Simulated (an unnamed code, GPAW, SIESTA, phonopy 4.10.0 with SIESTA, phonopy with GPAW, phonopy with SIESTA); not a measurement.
# SrTiO3 (Tausonite): zone-centre modes from displaced atoms, part 2 of 2

Aim: the zone-centre modes of SrTiO3 (Tausonite) from the forces on displaced atoms, in more than one program.

GPAW 26.7.0; DFT LDA, scalar-relativistic, plane waves, GPAW PAW setups (first level; the others are named where they enter).

So far. Step 2 (A first look): A gap of 1.8 eV opens on this mesh, so the crystal is taken as an insulator; the start stands at -7.3 GPa. Step 5 (From forces to phonons, GPAW LDA (own cell)): The lowest optical mode at Γ lies at 5 cm⁻¹.

### 7. Displaced cells, SIESTA LDA DZP (own cell)

Level of this step: DFT LDA, numerical atomic orbitals (DZP), PseudoDojo norm-conserving pseudopotentials converted to PSML (SIESTA).

forces.py reads:

```python
import os
import numpy as np
from ase.io import read, write
from ase.units import Rydberg
from ase.calculators.siesta import Siesta
from ase.calculators.siesta.parameters import Species
from glob import glob

def calculator(label):
    return Siesta(label='siesta', directory=label, command='mpirun -n 4 siesta < PREFIX.fdf > PREFIX.out', xc='PW92', basis_set='DZP',
                  energy_shift=0.005 * Rydberg, mesh_cutoff=800 * Rydberg, spin='non-polarized', pseudo_path=os.path.abspath('pseudo'), symlink_pseudos=True,
                  species=[Species(symbol=e, basis_set='DZP', pseudopotential=e + '.psml') for e in ['Sr', 'Ti', 'O']],
                  fdf_arguments={'kgrid.MonkhorstPack': ['6 0 0 0.0', '0 6 0 0.0', '0 0 6 0.0'], 'SCF.DM.Tolerance': 1e-6, 'MaxSCFIterations': 200, 'SCF.MustConverge': True,
                                 'ElectronicTemperature': '0.01 eV', 'SCF.Mixer.Weight': 0.2, 'SCF.Mixer.History': 8, 'Diag.ParallelOverK': True,
                                 'Grid.CellSampling': ['0.5 0.5 0.0', '0.5 0.0 0.5', '0.0 0.5 0.5']})

forces = []
for name in sorted(glob('POSCAR-*')):
    atoms = read(name, format='vasp')
    atoms.calc = calculator(name.replace('POSCAR', 'disp'))
    forces.append(atoms.get_forces())
    print(name, 'energy', round(atoms.get_potential_energy(), 6), 'eV  largest force', round(float(abs(forces[-1]).max()), 5), 'eV/A', flush=True)
np.save('forces.npy', np.array(forces))
```

POSCAR reads:

```
Sr Ti O 
 1.0000000000000000
     3.8758678999999998    0.0000000000000000    0.0000000000000000
     0.0000000000000000    3.8758678999999998    0.0000000000000000
     0.0000000000000000    0.0000000000000000    3.8758678999999998
 Sr  Ti  O  
   1   1   3
Direct
  0.5000000000000000  0.5000000000000000  0.5000000000000000
  0.0000000000000000  0.0000000000000000  0.0000000000000000
  0.5000000000000000  0.0000000000000000  0.0000000000000000
  0.0000000000000000  0.5000000000000000  0.0000000000000000
  0.0000000000000000  0.0000000000000000  0.5000000000000000
```

displace.py reads:

```python
import phonopy
from phonopy.interface.calculator import read_crystal_structure, write_supercells_with_displacements

cell, info = read_crystal_structure('POSCAR', interface_mode='vasp')
ph = phonopy.Phonopy(cell, supercell_matrix=[1, 1, 1], primitive_matrix='P')
ph.generate_displacements(distance=0.02)
write_supercells_with_displacements('vasp', ph.supercell, ph.supercells_with_displacements)
ph.save('phonopy_disp.yaml')
print(len(ph.supercells_with_displacements), 'displaced supercells of', len(ph.supercell), 'atoms')
```

Started as:

```
$ python displace.py
$ python forces.py
```

The log of the run:

```text
POSCAR-001 energy -3902.452895 eV  largest force 0.10811 eV/A
POSCAR-002 energy -3902.453613 eV  largest force 0.06316 eV/A
POSCAR-003 energy -3902.452254 eV  largest force 0.17854 eV/A
```

Hardware: 4 MPI ranks of Intel Xeon Platinum 8488C (Sapphire Rapids), shared host.

Worked out from the results:

* net force left over, by displaced cell: 4.00e-4, 9.20e-4, 2.20e-4 eV/Å

The largest force components lie between 0.063 and 0.18 eV/Å.

### 8. Force constants by phonopy, SIESTA LDA DZP (own cell)

phonons.py reads:

```python
import numpy as np
import phonopy

ph = phonopy.load('phonopy_disp.yaml', produce_fc=False, is_nac=False)
f = np.load('forces.npy')
ph.forces = f - f.mean(axis=1, keepdims=True)
ph.produce_force_constants()
ph.symmetrize_force_constants()
ph.run_qpoints([[0, 0, 0]])
print('THz', np.round(ph.qpoints.frequencies[0], 3))
ph.set_irreps([0, 0, 0], degeneracy_tolerance=0.05)
ph.show_irreps()
```

Started as:

```
$ python phonons.py
```

The log of the run:

```text
THz [-0.972 -0.972 -0.972 -0.    -0.     0.     5.387  5.387  5.387  7.487
  7.487  7.487 16.589 16.589 16.589]

-------------------------------
  Irreducible representations
-------------------------------
q-point: [0. 0. 0.]
Point group: m-3m
Point group at q-point: m-3m

Original rotation matrices:

     1         2         3         4         5         6
 --------  --------  --------  --------  --------  --------
  1  0  0  -1  0  0   0 -1  0   0  1  0  -1  0  0   1  0  0
  0  1  0   0 -1  0   1  0  0  -1  0  0   0 -1  0   0  1  0
  0  0  1   0  0 -1   0  0  1   0  0 -1   0  0  1   0  0 -1

     7         8         9        10        11        12
 --------  --------  --------  --------  --------  --------
  0  1  0   0 -1  0   1  0  0  -1  0  0   0 -1  0   0  1  0
 -1  0  0   1  0  0   0 -1  0   0  1  0  -1  0  0   1  0  0
  0  0  1   0  0 -1   0  0 -1   0  0  1   0  0 -1   0  0  1

    13        14        15        16        17        18
 --------  --------  --------  --------  --------  --------
 -1  0  0   1  0  0   0  1  0   0 -1  0   0  0  1   0  0 -1
  0  1  0   0 -1  0   1  0  0  -1  0  0   1  0  0  -1  0  0
  0  0 -1   0  0  1   0  0 -1   0  0  1   0  1  0   0 -1  0

    19        20        21        22        23        24
 --------  --------  --------  --------  --------  --------
  0  0  1   0  0 -1   0  0  1   0  0 -1   0  0  1   0  0 -1
  0 -1  0   0  1  0  -1  0  0   1  0  0   0  1  0   0 -1  0
  1  0  0  -1  0  0   0 -1  0   0  1  0  -1  0  0   1  0  0

    25        26        27        28        29        30
 --------  --------  --------  --------  --------  --------
  0  0 -1   0  0  1   0  0 -1   0  0  1   0  0 -1   0  0  1
  1  0  0  -1  0  0   0 -1  0   0  1  0  -1  0  0   1  0  0
  0 -1  0   0  1  0  -1  0  0   1  0  0   0  1  0   0 -1  0

    31        32        33        34        35        36
 --------  --------  --------  --------  --------  --------
  0  0 -1   0  0  1   0  1  0   0 -1  0   1  0  0  -1  0  0
[...]
37        38        39        40        41        42
 --------  --------  --------  --------  --------  --------
[...]
43        44        45        46        47        48
 --------  --------  --------  --------  --------  --------
[...]
Transformation matrix:

 1.000  0.000  0.000
 0.000  1.000  0.000
 0.000  0.000  1.000

Rotation matrices after transformation matrix:

     E         i        C4        S4       C4^2       sgh
 --------  --------  --------  --------  --------  --------
[...]
C4        S4       C4^2       sgh       C2        sgd
 --------  --------  --------  --------  --------  --------
[...]
C4^2       sgh       C2        sgd       C3        S6
 --------  --------  --------  --------  --------  --------
[...]
C2        sgd       C3        S6        C4        S4
 --------  --------  --------  --------  --------  --------
[...]
C3        S6        C2        sgd       C3        S6
 --------  --------  --------  --------  --------  --------
[...]
C4        S4        C3        S6        C4        S4
 --------  --------  --------  --------  --------  --------
[...]
0  1  0   0 -1  0   0  0  1   0  0 -1   0  0  1   0  0 -1
  1  0  0  -1  0  0   1  0  0  -1  0  0   0 -1  0   0  1  0

    C3        S6        C2        sgd       C3        S6
 --------  --------  --------  --------  --------  --------
  0 -1  0   0  1  0  -1  0  0   1  0  0   0 -1  0   0  1  0
  0  0  1   0  0 -1   0  0  1   0  0 -1   0  0 -1   0  0  1
 -1  0  0   1  0  0   0  1  0   0 -1  0   1  0  0  -1  0  0

    C2        sgd       C3        S6        C4        S4
 --------  --------  --------  --------  --------  --------
 -1  0  0   1  0  0   0  1  0   0 -1  0   1  0  0  -1  0  0
  0  0 -1   0  0  1   0  0 -1   0  0  1   0  0 -1   0  0  1
  0 -1  0   0  1  0  -1  0  0   1  0  0   0  1  0   0 -1  0

Character table:

  1 (  -0.972): T1u
    ( 3,   0.0) ( 3, 180.0) ( 1,   0.0) ( 1, 180.0) ( 1, 180.0) ( 1,   0.0)
    ( 1,   0.0) ( 1, 180.0) ( 1, 180.0) ( 1,   0.0) ( 1, 180.0) ( 1,   0.0)
    ( 1, 180.0) ( 1,   0.0) ( 1, 180.0) ( 1,   0.0) ( 0,   0.0) ( 0,   0.0)
    ( 1, 180.0) ( 1,   0.0) ( 0,   0.0) ( 0,   0.0) ( 1,   0.0) ( 1, 180.0)
    ( 0,   0.0) ( 0,   0.0) ( 1, 180.0) ( 1,   0.0) ( 0,   0.0) ( 0,   0.0)
    ( 1,   0.0) ( 1, 180.0) ( 0,   0.0) ( 0,   0.0) ( 1,   0.0) ( 1, 180.0)
    ( 0,   0.0) ( 0,   0.0) ( 1, 180.0) ( 1,   0.0) ( 0,   0.0) ( 0,   0.0)
    ( 1, 180.0) ( 1,   0.0) ( 0,   0.0) ( 0,   0.0) ( 1,   0.0) ( 1, 180.0)

  4 (  -0.000): T1u
    ( 3,   0.0) ( 3, 180.0) ( 1,   0.0) ( 1, 180.0) ( 1, 180.0) ( 1,   0.0)
    ( 1,   0.0) ( 1, 180.0) ( 1, 180.0) ( 1,   0.0) ( 1, 180.0) ( 1,   0.0)
    ( 1, 180.0) ( 1,   0.0) ( 1, 180.0) ( 1,   0.0) ( 0,   0.0) ( 0,   0.0)
    ( 1, 180.0) ( 1,   0.0) ( 0,   0.0) ( 0,   0.0) ( 1,   0.0) ( 1, 180.0)
    ( 0,   0.0) ( 0,   0.0) ( 1, 180.0) ( 1,   0.0) ( 0,   0.0) ( 0,   0.0)
    ( 1,   0.0) ( 1, 180.0) ( 0,   0.0) ( 0,   0.0) ( 1,   0.0) ( 1, 180.0)
    ( 0,   0.0) ( 0,   0.0) ( 1, 180.0) ( 1,   0.0) ( 0,   0.0) ( 0,   0.0)
    ( 1, 180.0) ( 1,   0.0) ( 0,   0.0) ( 0,   0.0) ( 1,   0.0) ( 1, 180.0)

  7 (   5.387): T1u
[...]
10 (   7.487): T2u
[...]
13 (  16.589): T1u
    ( 3,   0.0) ( 3, 180.0) ( 1,   0.0) ( 1, 180.0) ( 1, 180.0) ( 1,   0.0)
    ( 1,   0.0) ( 1, 180.0) ( 1, 180.0) ( 1,   0.0) ( 1, 180.0) ( 1,   0.0)
    ( 1, 180.0) ( 1,   0.0) ( 1, 180.0) ( 1,   0.0) ( 0,   0.0) ( 0,   0.0)
    ( 1, 180.0) ( 1,   0.0) ( 0,   0.0) ( 0,   0.0) ( 1,   0.0) ( 1, 180.0)
    ( 0,   0.0) ( 0,   0.0) ( 1, 180.0) ( 1,   0.0) ( 0,   0.0) ( 0,   0.0)
    ( 1,   0.0) ( 1, 180.0) ( 0,   0.0) ( 0,   0.0) ( 1,   0.0) ( 1, 180.0)
    ( 0,   0.0) ( 0,   0.0) ( 1, 180.0) ( 1,   0.0) ( 0,   0.0) ( 0,   0.0)
    ( 1, 180.0) ( 1,   0.0) ( 0,   0.0) ( 0,   0.0) ( 1,   0.0) ( 1, 180.0)
```

Numbers from this step:

* highest optical zone-centre mode (no LO-TO term): 553.4 cm⁻¹
* lowest optical zone-centre mode: -32.41 cm⁻¹

No LO-TO term; unit eigenvectors of the mass-weighted matrix. Modes at Γ, with each element's share of the kinetic energy (negative means imaginary):

```csv
mode,frequency (cm⁻¹),symmetry,Sr %,Ti %,O %
1,-32.4,T1u,1,41,58
2,-32.4,T1u,1,41,58
3,-32.4,T1u,1,41,58
4,0.0,T1u,48,26,26
5,0.0,T1u,48,26,26
6,0.0,T1u,48,26,26
7,179.7,T1u,51,33,16
8,179.7,T1u,51,33,16
9,179.7,T1u,51,33,16
10,249.7,T2u,0,0,100
11,249.7,T2u,0,0,100
12,249.7,T2u,0,0,100
13,553.4,T1u,0,0,100
14,553.4,T1u,0,0,100
15,553.4,T1u,0,0,100
```

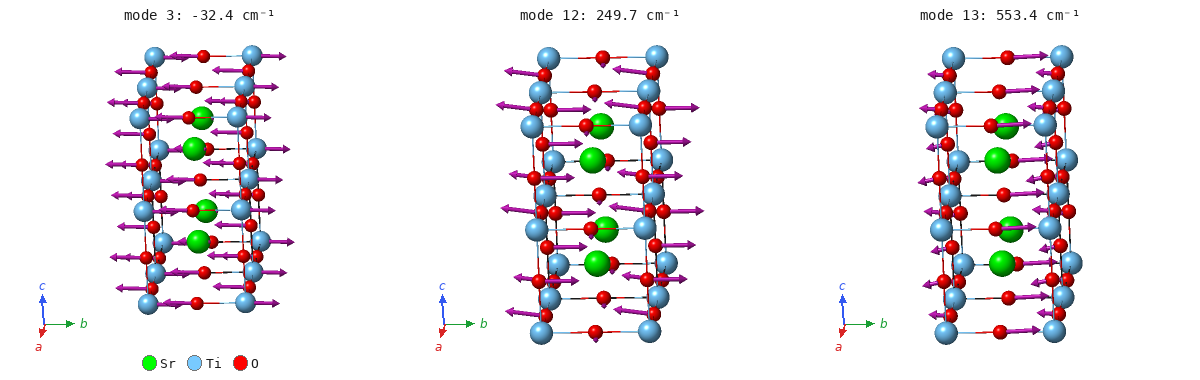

Displacement patterns of modes 3, 12 and 13 at Γ; arrows are exaggerated. 2×1×2 cells are drawn. Some periodic images of atoms are drawn too.

The highest optical mode goes from 555.9 cm⁻¹ in the first level to 553.4 cm⁻¹, in a cell 1.1 % larger, which alone would push it that way. An imaginary mode of 32i cm⁻¹ appears.

### 9. Side by side: GPAW LDA 600 (own cell) and SIESTA LDA DZP (own cell)

Both runs label their modes, so like is set beside like.

Worked out from the results:

* root-mean-square difference: 22.56 cm⁻¹
* largest difference: 37.3 cm⁻¹

Optical modes, paired by symmetry label. Frequencies side by side, by row:

```csv
q (reciprocal lattice),mode,GPAW LDA 600 (own cell) (cm⁻¹),SIESTA LDA DZP (own cell) (cm⁻¹)
0 0 0,4,4.9,-32.4
0 0 0,5,4.9,-32.4
0 0 0,6,4.9,-32.4
0 0 0,7,168.6,179.7
0 0 0,8,168.6,179.7
0 0 0,9,168.6,179.7
0 0 0,10,227,249.7
0 0 0,11,227,249.7
0 0 0,12,227,249.7
0 0 0,13,555.9,553.4
0 0 0,14,555.9,553.4
0 0 0,15,555.9,553.4
```

The largest difference on the solved modes is 37.3 cm⁻¹, 6.7 % of the first level's highest frequency, on a mode that goes from 5 to 32i cm⁻¹.

### 10. The ladder

Results are set side by side.

Optical modes at the zone centre, no LO-TO term. Levels:

```csv
level,volume (Å³/atom),highest (cm⁻¹),median (cm⁻¹),lowest optical (cm⁻¹),imaginary modes
GPAW LDA 600 (own cell),11.52,555.9,197.8,4.9,0
SIESTA LDA DZP (own cell),11.64,553.4,214.7,-32.4,3
```

The highest mode spans 553.4 to 555.9 cm⁻¹ over the rows.

### 11. Summary of results

```
space group after relaxation                                   : Pm-3m
highest and lowest optical mode, GPAW LDA 600 (own cell)       : 556 and 5 cm⁻¹
highest and lowest optical mode, SIESTA LDA DZP (own cell)     : 553 and -32 cm⁻¹
highest optical zone-centre mode (no LO-TO term) (first level) : 555.9 cm⁻¹
```

**Reading.** With GPAW LDA the optical modes of SrTiO3 (Tausonite) at the zone centre run from 5 to 556 cm⁻¹, so it is stable at Γ. Without the LO-TO term the highest polar mode is the transverse one. Each in its own relaxed cell, SIESTA LDA DZP misses GPAW LDA 600 by 4.1 % of its highest frequency (root mean square). Imaginary modes count as negative numbers here; near zero a small change of the force constants moves a frequency far, so these shares overstate differences in soft modes and another measure could rank the levels otherwise. Only SIESTA LDA DZP (own cell) has imaginary modes at the zone centre. No LO-TO term was added to the displaced-cell results, so polar modes near Γ lack their splitting. These are harmonic frequencies at zero temperature: anharmonic shifts and linewidths and thermal expansion are left out.

[Host names and launcher messages were left out of these logs when they were recorded.]

[Logs are printed without paths, hosts, clocks, repeated set-up lines and the standing remarks that a program may print on its own settings, such as how far it seeks lower states.]

[Hosts, paths, dates, database ids (printed as entryN), source tags and the programs' standing remarks are cut or masked in the printed files.]
